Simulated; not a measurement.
# Al2O3 (R-3c):Rb_Al, thermodynamic levels from a 80-atom cell

Charge states of Rb_Al in Al2O3 (R-3c), set against the band edges. Model: a cell of 80 host atoms with 1 Al taken out and 1 Rb put in.

Program: an electronic-structure code. Level of theory: place-levels on PBEsol runs: charge-transition levels and formation energies with image-charge correction and potential alignment at the atomic sites; PAW set soft_1. Results are calculated unless marked as measured.

**What experiment says.**

“Multi-petahertz electron interference in Cr:Al2O3 solid-state material” (2018, pmc:5906618) quotes from earlier work for Al2O3, alpha (corundum) (high-purity reference sample): band gap (optical band gap of host from absorption) 8.7 eV [literature value quoted for a high-purity sample; optical absorption edge, temperature …].

Most raw output is cut from this account.

### Step 1. Starting point

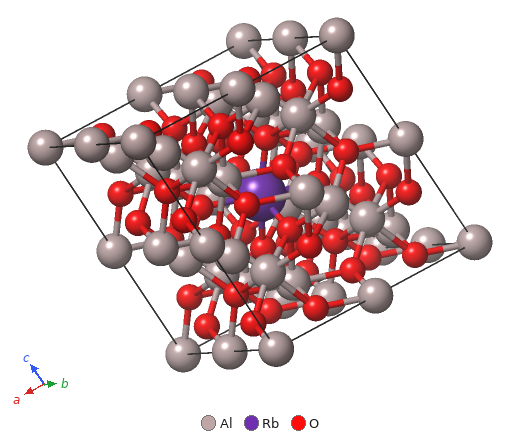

The starting structure, seen slightly off an axis (aluminium light grey, rubidium purple, oxygen red). Bonds to atoms that aren't drawn are left out. Some periodic images of atoms are drawn too.

The cell holds 80 atoms: 31 Al, 1 Rb and 48 O. Cell: a = 10.278 Å, b = 10.278 Å, c = 10.278 Å, α = 55.3°, β = 55.3°, γ = 55.3°. It derives from Al2O3 (space group R-3c). Nearest the centre at fractional (0.426, 0.426, 0.426): Rb2 at 0.00 Å, O49 at 1.86 Å, O20 at 1.86 Å, O26 at 1.86 Å, O47 at 1.97 Å, O25 at 1.97 Å, O18 at 1.97 Å, Al1 at 2.66 Å.

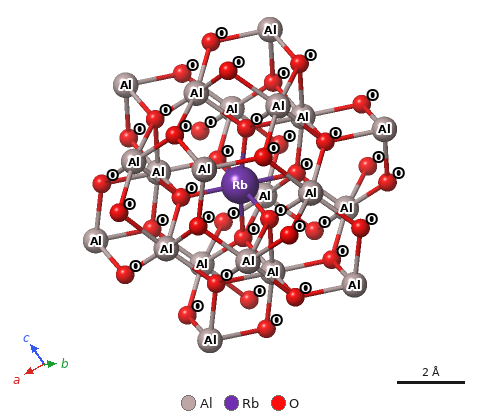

The atoms within 5 Å of the centre.

The host's dielectric constants go in as inputs: (3.29, 3.29, 3.26) for the electrons alone, (9.66, 9.66, 11.75) with the ions, from a response run on this crystal (DFPT, PBEsol) at that run's own cell.

The cell's shortest repeat is 9.5 Å.

### Step 2. What was run first

Levels follow from differences of total energies between charge states, each relaxed by itself.

Each atom starts 0.05 Å or so off its site in a random direction: a symmetric start keeps its symmetry, and would miss off-centre moves and Jahn–Teller distortions. Forces are taken at one point at (¼, ¼, ¼). The cell holds 2 electrons more than the neutral one, with a uniform background that keeps it neutral on the whole.

The sampling was tested on the host first: at the k-points planned (1x1x1 shifted 0.25 0.25 0.25) its energy lies 0.004 eV an atom from the dense-mesh value, under the bound of 0.02 eV set for this test; that bounds the host's error, not the defect's.

One state's input; the others differ in charge, spin, start and seed, and in occupations where the table says so.

Contents of qm2.relax/input.yaml:

```yaml
crystal:
  lattice:
    - [4.77330533, 2.75586912, 8.67524507]
    - [-4.77330533, 2.75586912, 8.67524507]
    - [0.0, -5.51173823, 8.67524507]
  atoms:
    - { symbol: Al, position: [0.3239766, 0.3239766, 0.3239766] }
    - { symbol: Rb, position: [0.4260234, 0.4260234, 0.4260234] }
[... 8 atom lines left out ...]
    - { symbol: Al, position: [0.3239766, 0.3239766, 0.8239766] }
[... 4 atom lines left out ...]
    - { symbol: O, position: [0.47208415, 0.125, 0.77791585] }
[... 1 atom line left out ...]
    - { symbol: O, position: [0.375, 0.22208415, 0.52791585] }
[... 1 atom line left out ...]
    - { symbol: O, position: [0.27791585, 0.47208415, 0.625] }
    - { symbol: Al, position: [0.3239766, 0.8239766, 0.3239766] }
[... 3 atom lines left out ...]
    - { symbol: O, position: [0.22208415, 0.52791585, 0.375] }
    - { symbol: O, position: [0.47208415, 0.625, 0.27791585] }
[... 2 atom lines left out ...]
    - { symbol: O, position: [0.125, 0.77791585, 0.47208415] }
[... 3 atom lines left out ...]
    - { symbol: Al, position: [0.0739766, 0.5739766, 0.5739766] }
[... 4 atom lines left out ...]
    - { symbol: O, position: [0.375, 0.72208415, 0.52791585] }
[... 2 atom lines left out ...]
    - { symbol: Al, position: [0.8239766, 0.3239766, 0.3239766] }
[... 5 atom lines left out ...]
    - { symbol: O, position: [0.52791585, 0.375, 0.22208415] }
[... 1 atom line left out ...]
    - { symbol: O, position: [0.625, 0.27791585, 0.47208415] }
    - { symbol: O, position: [0.77791585, 0.47208415, 0.125] }
[... 2 atom lines left out ...]
    - { symbol: Al, position: [0.5739766, 0.0739766, 0.5739766] }
[... 3 atom lines left out ...]
    - { symbol: O, position: [0.52791585, 0.375, 0.72208415] }
[... 5 atom lines left out ...]
    - { symbol: Al, position: [0.5739766, 0.5739766, 0.0739766] }
[... 1 atom line left out ...]
    - { symbol: O, position: [0.72208415, 0.52791585, 0.375] }
[... 14 atom lines left out ...]
    - { symbol: O, position: [0.77791585, 0.97208415, 0.625] }
  host:
    repeats: [2, 2, 2]
    atoms:
      - { symbol: Al, position: [0.6479532, 0.6479532, 0.6479532] }
      - { symbol: Al, position: [0.8520468, 0.8520468, 0.8520468] }
      # ... 8 more atoms of the perfect host
total_charge: -2
basis:
  ecutwfc: 420
  xc_grid: 2
hamiltonian:
  xc: pbesol
  pseudopotentials: { kind: paw, paw: { folder: soft_1 }, xc_functional: pbe }
kpoints:
  mp_grid: { grid: [1, 1, 1], shift: [0.25, 0.25, 0.25] }
scf:
  occupations: { method: fixed }
  max_iter: 60
output:
  forces: true
  charged_corrections:
    epsilon: [3.29, 3.29, 3.26]
    static_epsilon: [9.66, 9.66, 11.75]
    defect_position: [0.426023, 0.426023, 0.426023]
relax:
  f_tol: 0.02
  max_steps: 80
  random_displacement: { amplitude: 0.05, seed: 1596 }
checkpoint:
  write: "../qm2.relax.run"
  compress: false
  write_wavefunctions: true
  write_every: 100000
```

Command:

```sh
> dft run input.yaml --threads 4 --pin off --max-ram 7536MiB --backend cpu --events-out ev --progress --plain --runs-dir out
```

Defect states can disperse in a cell of this size, so the energy is taken again at a 2×2×2 shifted mesh, on the relaxed structure.

The run of this state that the levels use, under PBEsol:

Contents of qm2.point/input.yaml:

```yaml
crystal:
  checkpoint: "../qm2.relax.run"
  host: checkpoint
total_charge: -2
basis:
  ecutwfc: 420
  xc_grid: 2
hamiltonian:
  xc: pbesol
  pseudopotentials: { kind: paw, paw: { folder: soft_1 }, xc_functional: pbe }
kpoints:
  mp_grid: { grid: [2, 2, 2], shift: [0.5, 0.5, 0.5] }
scf:
  occupations: { method: fermi_dirac, width: 0.01 }
  max_iter: 60
output:
  forces: true
  eigenvalues: true
  charged_corrections:
    epsilon: [3.29, 3.29, 3.26]
    static_epsilon: [9.66, 9.66, 11.75]
    defect_position: [0.426023, 0.426023, 0.426023]
  eigenstates: { localisation: true }
  populations: true
checkpoint:
  read: "../qm2.relax.run"
  write: "../qm2.point.run"
  compress: false
  write_wavefunctions: false
  write_every: 100000
```

Relaxations under PBEsol at one point at (¼, ¼, ¼); times on 4 threads of Arm Neoverse V2, shared host:

```
charge  moment (μB)  occupations    outcome  steps  largest displacement against the far atoms (Å)     time
    −2            0        fixed  converged      7                                            0.60     47 s
    −1            1        fixed  converged     13                                            0.62  3.8 min
     0            0        fixed  converged     12                                            0.60  1.8 min
     0            2        fixed  converged      9                                            0.59  2.2 min
    +1            1        fixed  converged     11                                            0.53  3.9 min
    +1            3        fixed  converged      7                                            0.50  1.8 min
```

Single points under PBEsol at a 2×2×2 shifted mesh; times on 4 threads of Arm Neoverse V2, shared host:

```
charge  moment (μB)  occupations    outcome     time
    −2            0  fermi-dirac  converged     25 s
    −1            1  fermi-dirac  converged  2.2 min
     0            0  fermi-dirac  converged     57 s
     0            2  fermi-dirac  converged  2.2 min
    +1            1  fermi-dirac  converged  2.5 min
    +1            3  fermi-dirac  converged    2 min
```

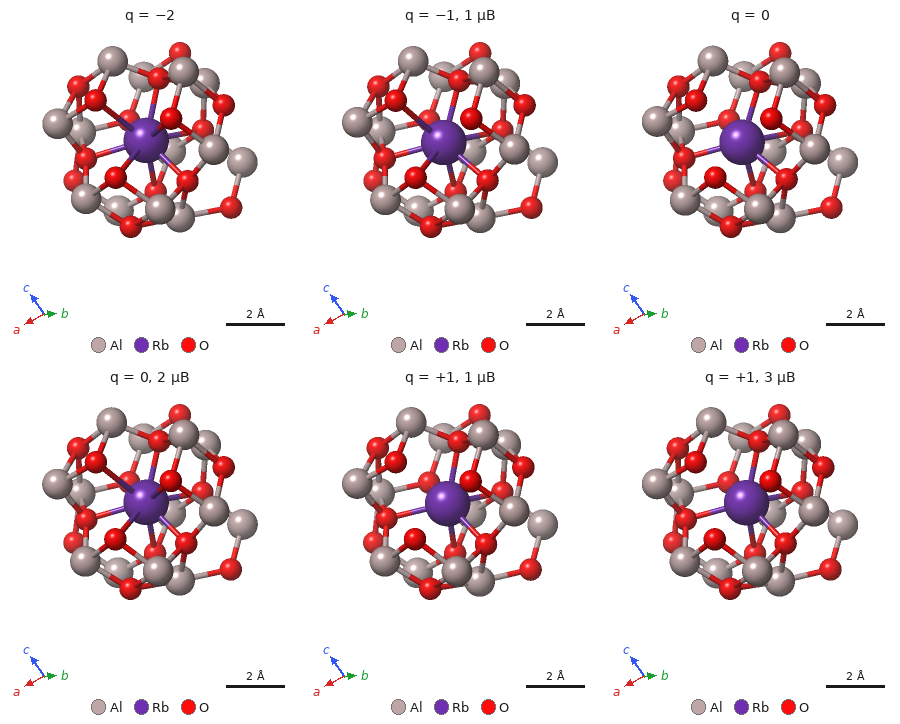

The structures near the centre after relaxation with PBEsol, by charge.

Distances (Å) from Rb2 to the nearest atoms after relaxation with PBEsol:

```
charge  moment (μB)      1.      2.      3.      4.      5.      6.
    −2            0  O 2.21  O 2.21  O 2.21  O 2.58  O 2.58  O 2.58
    −1            1  O 2.14  O 2.20  O 2.22  O 2.54  O 2.57  O 2.62
     0            0  O 2.10  O 2.20  O 2.20  O 2.52  O 2.52  O 2.61
     0            2  O 2.18  O 2.18  O 2.19  O 2.55  O 2.55  O 2.55
    +1            1  O 2.15  O 2.20  O 2.20  O 2.49  O 2.49  O 2.52
    +1            3  O 2.20  O 2.20  O 2.20  O 2.49  O 2.49  O 2.49
```

### Step 3. Levels against the band edges, PBEsol

A charged cell interacts with its images and the background, and its potential has another zero than the host's. place-levels removes the first by a point-charge model, screened by the static dielectric constant since the ions have relaxed around the charge, and the second by comparing potentials at atoms far from the defect.

The host is a run of the defect-free crystal in the same cutoffs, grids and k-points, so that basis and sampling errors cancel in part in the differences. The host is run in a cell of 10 atoms on a matching mesh. Its band edges are searched through the zone by a band path, so the gap is smaller than, or equal to, that on the mesh. Chemical potentials are energies per atom of Al (fcc) and Rb (bcc), run with the same functional and cutoff.

Contents of levels.point.yaml:

```yaml
host:
  run: host.point.run
states: [qm2.point.run, qm1_M1.point.run, q0.point.run, q0_M2.point.run, qp1_M1.point.run, qp1_M3.point.run]
geometry_from:
  qm2.point.run: qm2.relax.run
  qm1_M1.point.run: qm1_M1.relax.run
  q0.point.run: q0.relax.run
  q0_M2.point.run: q0_M2.relax.run
  qp1_M1.point.run: qp1_M1.relax.run
  qp1_M3.point.run: qp1_M3.relax.run
  host.point.run: host.relax.run
chemical_potentials:
  Al:
    energy: -524.554572
    dataset: <sha256 of the dataset>
  Rb:
    energy: -3217.00548
    dataset: <sha256 of the dataset>
epsilon: [3.29, 3.29, 3.26]
static_epsilon: [9.66, 9.66, 11.75]
vertical:
  - { from: qm2.point.run, to: qm2.point_neutral.run }
  - { from: qm1_M1.point.run, to: qm1_M1.point_neutral.run }
  - { from: qp1_M1.point.run, to: qp1_M1.point_neutral.run }
  - { from: qp1_M3.point.run, to: qp1_M3.point_neutral.run }
```

Command:

```sh
> dft place-levels levels.point.yaml -- --threads 4 --pin off --max-ram 7536MiB
```

Run time: 0.52 s. Hardware: 4 threads of Arm Neoverse V2, shared host.

Levels between the charges placed, in eV above the valence top:

```
        gap (eV)  (+1/0)  (0/−1)  (−1/−2)
PBEsol      6.04    0.37    1.29     2.08
```

Corrections by state:

```
charge  moment (μB)  image terms and alignment (eV)  band filling (eV)                                ε used  over the lowest of its charge, as the program ranks them, band filling apart (eV)
    +1          1.0                           0.353                  -  principal values (9.66, 9.66, 11.75)                                                                              0.000
     0          2.0                           0.000                  -                                     -                                                                              0.000
    −1          1.0                           0.061                  -  principal values (9.66, 9.66, 11.75)                                                                              0.000
    −2          0.0                           0.547                  -  principal values (9.66, 9.66, 11.75)                                                                              0.000
    +1          3.0                           0.355                  -  principal values (9.66, 9.66, 11.75)                                                                              0.078
     0          0.0                           0.000                  -                                     -                                                                              0.224
```

The charged structures listed were also run neutral, and place-levels reads from each pair, by the potential or the spins, how wide the charge is by which they differ; that can be the carrier of either run.

```
charge  rms radius (Å)  spread where it is widest against the cell (Å)  wide from (Å)  reading
    +1             3.4                                            2.05           1.36     wide
    −1             3.5                                            2.07           1.36     wide
    −2             3.5                                            2.03           1.36     wide
```

The neutral runs of these pairs need not share the spin of the lowest neutral state, and very wide values only mean spread over the cell.

From the program's caveats on the states, each cut to its opening words:

- charge +1 (1 μB), −2: it parts from the run at its places by a charge that spreads by about 2 Å along one vector (1.4 Å or more is wide), by its potential at epsilon [3.29, 3.29, [...]
- charge +1 (1 μB): its alignment with the host at atomic sites is doubtful: the mean over the far sites moves by -0.0820 eV from their farther parts to their nearer, more than [...]
- charge +1 (1 μB): the far atoms show a dipole or second moment of the defect's charge, for which the correction takes or leaves out 0.222 eV: further moments aren't read, and [...]
- charge +1 (1 μB), +1 (3 μB): its displacements don't fall off away from the defect: farther atoms stand 0.021 Å off the host's places
- charge 0 (2 μB): its alignment with the host at atomic sites is doubtful: the mean over the far sites moves by -0.0982 eV from their farther parts to their nearer, more than [...]
- charge 0 (2 μB): its displacements don't fall off away from the defect: farther atoms stand 0.023 Å off the host's places
- charge −1 (1 μB): it parts from the run at its places by a charge that spreads by about 2.1 Å along one vector (1.4 Å or more is wide), by its potential at epsilon [3.29, 3.29, [...]
- charge −1 (1 μB): its alignment with the host at atomic sites is doubtful: the mean over the far sites moves by -0.1121 eV from their farther parts to their nearer, more than [...]
- charge −1 (1 μB): its displacements don't fall off away from the defect: farther atoms stand 0.024 Å off the host's places
- charge −2: its alignment with the host at atomic sites is doubtful: the mean over the far sites moves by -0.1265 eV from their farther parts to their nearer, more than [...]
- charge −2: its displacements don't fall off away from the defect: farther atoms stand 0.025 Å off the host's places
- charge +1 (3 μB): it parts from the run at its places by a charge that spreads by about 1.9 Å along one vector (1.4 Å or more is wide), by its potential at epsilon [3.29, 3.29, [...]
- charge +1 (3 μB): its alignment with the host at atomic sites is doubtful: the mean over the far sites moves by -0.0880 eV from their farther parts to their nearer, more than [...]
- charge +1 (3 μB): the host's ions (past the first shell or, of a walk that freed a part, those that it held) aren't shown at rest: they stand up to 0.114 Å off their sites, 1.12 [...]

The host's formation energy from the elements is -3.093 eV per atom; it sets how far the chemical potentials can move.

Limit set by the element alone; other compounds of these elements are not counted. Chemical potentials from the elements' reference states: Al 0.00 eV, O -5.15 eV, Rb 0.00 eV. Formation energy by charge state (Al-rich; gap 6.04 eV):

```
charge  at valence top (eV)  at conduction bottom (eV)  correction included (eV)
    +1                11.99                      18.02                      0.35
     0                12.36                      12.36                      0.00
    −1                13.65                       7.61                      0.06
    −2                15.73                       3.65                      0.55
```

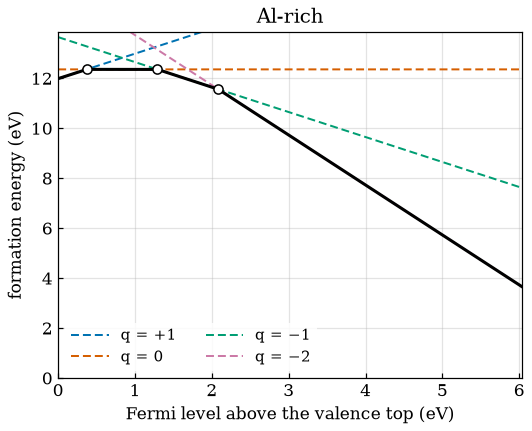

Formation energy against Fermi level; the thick line follows the lowest charge state and circles mark the transition levels.

Limit set by the element alone; other compounds of these elements are not counted. Chemical potentials from the elements' reference states: O 0.00 eV, Al -7.73 eV, Rb 0.00 eV. Formation energies (O-rich), with the Fermi level at the valence top and at the conduction bottom (gap 6.04 eV):

```
charge  at valence top (eV)  at conduction bottom (eV)  correction included (eV)
    +1                 4.25                      10.29                      0.35
     0                 4.62                       4.62                      0.00
    −1                 5.92                      -0.12                      0.06
    −2                 7.99                      -4.08                      0.55
```

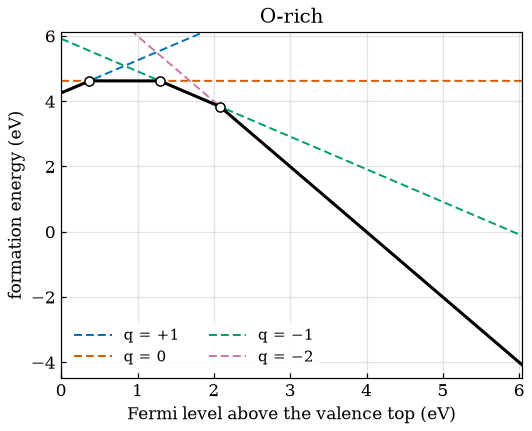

Formation energy against Fermi level; the thick line follows the lowest charge state and circles mark the transition levels.

Charge transition levels, in eV, zero at the valence-band top of the host:

```
       conduction bottom  valence top
Rb_Al               6.04         0.00
```

```
         level  energy (eV)
Rb_Al   (+1/0)         0.37
Rb_Al   (0/−1)         1.29
Rb_Al  (−1/−2)         2.08
```

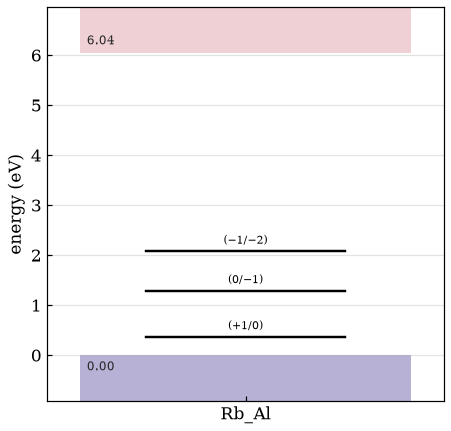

Charge transition levels. Shaded: valence and conduction bands.

### Step 4. Effect of the sampling

The relaxations' own energies give the levels at their sampling, for comparison.

Contents of levels.relax_mesh.yaml:

```yaml
host:
  run: host.relax.run
states: [qm2.relax.run, qm1_M1.relax.run, q0.relax.run, q0_M2.relax.run, qp1_M1.relax.run, qp1_M3.relax.run]
chemical_potentials:
  Al:
    energy: -524.554572
    dataset: <sha256 of the dataset>
  Rb:
    energy: -3217.00548
    dataset: <sha256 of the dataset>
```

Command:

```sh
> dft place-levels levels.relax_mesh.yaml -- --threads 4 --pin off --max-ram 7536MiB
```

Elapsed: 0.16 s, on 4 threads.

Levels between neighbouring charges, in eV above the valence top:

```
                        gap (eV)  (+1/0)  (0/−1)  (−1/−2)
one point at (¼, ¼, ¼)      6.04    0.36    1.43     2.19
  a 2×2×2 shifted mesh      6.04    0.37    1.29     2.08
```

Going from one point at (¼, ¼, ¼) to a 2×2×2 shifted mesh moves the levels that carry no band-filling term by up to 0.14 eV and formation energies against the elements by up to 0.28 eV.

### Step 5. Outcome

```
gap of the host                                                          : 6.04 eV (PBEsol)
level (plus 1/0)                                                         : 0.37 eV above the valence top
level (0/minus 1)                                                        : 1.29 eV above the valence top
level (minus 1/minus 2)                                                  : 2.08 eV above the valence top
lowest of the charges placed, just above the valence top (0.02 eV)       : +1
lowest of the charges placed, just below the conduction bottom (0.02 eV) : −2
lowest formation energy at mid-gap of the charges run, Al-rich           : 9.69 eV
lowest formation energy at mid-gap of the charges run, O-rich            : 1.96 eV
```

In words: Of the charges placed (−2, −1, 0 and +1), the lowest changes at 0.37 eV (+1/0), 1.29 eV (0/−1) and 2.08 eV (−1/−2) above the valence top, in a gap of 6.04 eV. Charges above +1 and below −2 were not placed, so these runs say nothing of levels that involve them. States placed: +1 at 1 μB and 3 μB; 0 at 2 μB and 0 μB; −1 at 1 μB; −2 at 0 μB. Other spin states or structures, where not listed, weren't placed. Rb is taken at its element; compounds, which aren't counted here, bound the chemical potentials and would shift these formation energies. Going from one point at (¼, ¼, ¼) to a 2×2×2 shifted mesh moves the levels that carry no band-filling term by up to 0.14 eV and formation energies against the elements by up to 0.28 eV. The program doubts the alignment of potentials for at least one state, a sign that the cell is small. What this leaves open: PBEsol makes the gap too small and tends to spread out bound carriers; where a gas molecule sets a chemical potential or the host's formation energy, its binding is uncorrected; force components of up to 0.52 eV/Å remain in a run at the final settings.

Computed beside measured:

| quantity | measured | PBEsol |
| --- | --- | --- |
| band gap (least gap of the host; the measured gap is an optical one, which needn't be the least gap) (eV) | 8.7 | 6.04 (-2.66 eV) |

Measured values from pmc:5906618 (2018).

**Verdict.** The band gap is off by -2.66 eV: a clear miss. Local and semilocal functionals usually give gaps below the measured ones. An optical gap can lie under the band gap by the exciton's binding. Zero-point and thermal motion shift the measured gap.

[Logs are printed without paths, hosts, clocks, repeated set-up lines and the standing remarks that a program may print on its own settings, such as how far it seeks lower states.]

[Hosts, paths, dates, database ids (printed as entryN), source tags and the programs' standing remarks are cut or masked in the printed files.]

[Where a table of states has a column of steps, it counts the stored structures, which are thinned; the runs took as many ionic steps or more.]

[A defect's name tells the site on which it was built; relaxed atoms can leave that site.]

[For some hosts the program warned that the k-mesh of the response run may be too coarse for force constants and the static dielectric constant; such warnings are not shown here.]
